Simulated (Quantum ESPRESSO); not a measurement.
# Infrared lines of CaSe

CaSe in the cubic space group Fm3̄m; a = 5.868 Å. The modes were computed with PBEsol in Quantum ESPRESSO, at the computed lattice constants. Each line is drawn with a width of 10 cm⁻¹, chosen for the plot; the lines are those of transverse modes, and the longitudinal ones of polar modes lie higher.

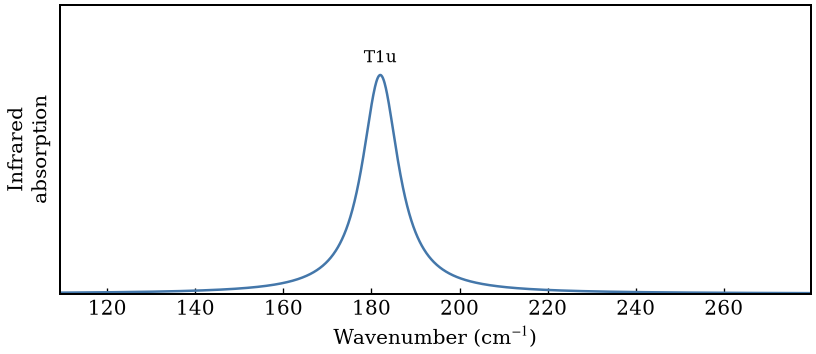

With two atoms in the primitive cell there are 3 optical modes. The two transverse ones lie at 182.0 cm⁻¹; the longitudinal one is lifted by its electric field.

Wall times in the study that this comes from, which may hold more runs than are used here (PBEsol, CaSe, 2 atoms, k-mesh 8×8×8, cutoff 40 Ry), on shared hosts:

| program | run | hardware | wall time |
| --- | --- | --- | --- |
| Quantum ESPRESSO's pw.x | SCF | 4 MPI ranks of Intel Xeon at 2.70GHz | 6.1 s |
| Quantum ESPRESSO's ph.x | phonons by linear response | 4 MPI ranks of Intel Xeon at 2.70GHz | 56 s |
| Quantum ESPRESSO's dynmat.x | zone-centre modes, IR and Raman | 1 thread of Intel Xeon at 2.70GHz | 0.72 s |

Each time is that of one step. Some steps read the files of earlier runs, which need not all be listed here.

[This study's Quantum ESPRESSO runs used version 7.5.]
